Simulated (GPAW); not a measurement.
Consider Ca (slab).

Input file:

```
import numpy as np
from ase import Atoms
from ase.dft.bandgap import bandgap
from ase.io import write
from ase.units import Bohr
from gpaw import GPAW, PW
from gpaw.elf import elf_from_dft_calculation

atoms = Atoms(['Ca', 'Ca', 'Ca'],
              cell=[[3.9799995206, 0, 0.0],
                    [-1.9899997603, 3.4467806919, 0.0],
                    [0.0, 0.0, 21.52]],
              scaled_positions=[[0.3333333333, 0.6666666666, 0.3485130112],
                                [0.6666666667, 0.3333333334, 0.5],
                                [0.3333333333, 0.6666666666, 0.6514869888]],
              pbc=True)
atoms.pbc = (True, True, False)

calc = GPAW(mode=PW(450),
            xc='PBE',
            kpts={'size': (8, 8, 1), 'gamma': True},
            occupations={'name': 'fermi-dirac', 'width': 0.05},
            nbands=26,
            convergence={'density': 1e-05, 'energy': 1e-05},
            maxiter=150,
            poissonsolver={'dipolelayer': 'xy'},
            txt='gpaw.txt')
atoms.calc = calc
energy = atoms.get_potential_energy()
forces = atoms.get_forces()
calc.write('gs.gpw')
write('result.traj', atoms)
print(f'Energy: {energy:.6f} eV')
print('Forces (eV/A):')
print(forces.round(4))
print('Fermi level:', round(calc.get_fermi_level(), 4), 'eV')
print(f'Gap: {bandgap(calc)[0]:.4f} eV, direct: {bandgap(calc, direct=True)[0]:.4f} eV')

v = calc.get_electrostatic_potential().mean(axis=(0, 1))
z = np.arange(len(v)) * atoms.cell[2, 2] / len(v)
ef = calc.get_fermi_level()
np.savetxt('planar.dat', np.c_[z, v], fmt='%.4f')
below, above = np.interp([1.5, atoms.cell[2, 2] - 1.5], z, v) - ef
print(f'Work functions: bottom {below:.4f} eV, top {above:.4f} eV')
print('Dipole moment:', *calc.get_dipole_moment().round(5), 'e A')

# fields on the real-space grid
write('density.cube', atoms, data=calc.get_pseudo_density() * Bohr**3)
write('potential.cube', atoms, data=calc.get_electrostatic_potential())
write('elf.cube', atoms, data=elf_from_dft_calculation(calc).data)
```

Run with:

```sh
OMP_NUM_THREADS=1 python run.py
```

Computed with Kohn-Sham DFT of a periodic cell, PBE, GPAW PAW data sets (gpaw-data 1.2.1) in GPAW 26.7.0.

**What can the converged valence pseudo-density and electron localisation function tell about the bonding?**

Ca–Ca (3.99 Å): ρ is about 0.05 e/Å³ halfway; the ELF is about 0.40 at the midpoint (no localised pair shows between them).

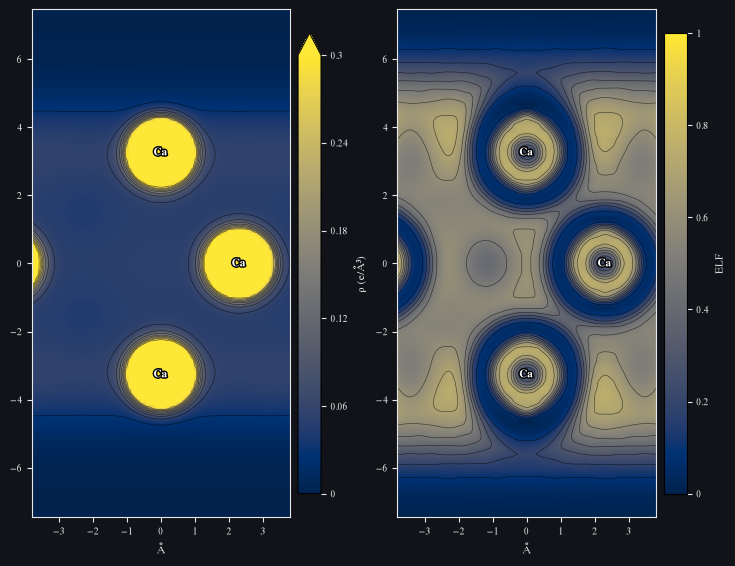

Computed valence pseudo-density and electron localisation function on the (110) plane of the calculation cell, a cut from vacuum to vacuum, in this order. 

The density is the valence pseudo-density of a PAW calculation; it isn't the true density close to the nuclei.

Run time: the PBE single point behind this (3 atoms in its input) took 36 s on one thread of Arm Neoverse V1. The host was shared with other jobs.
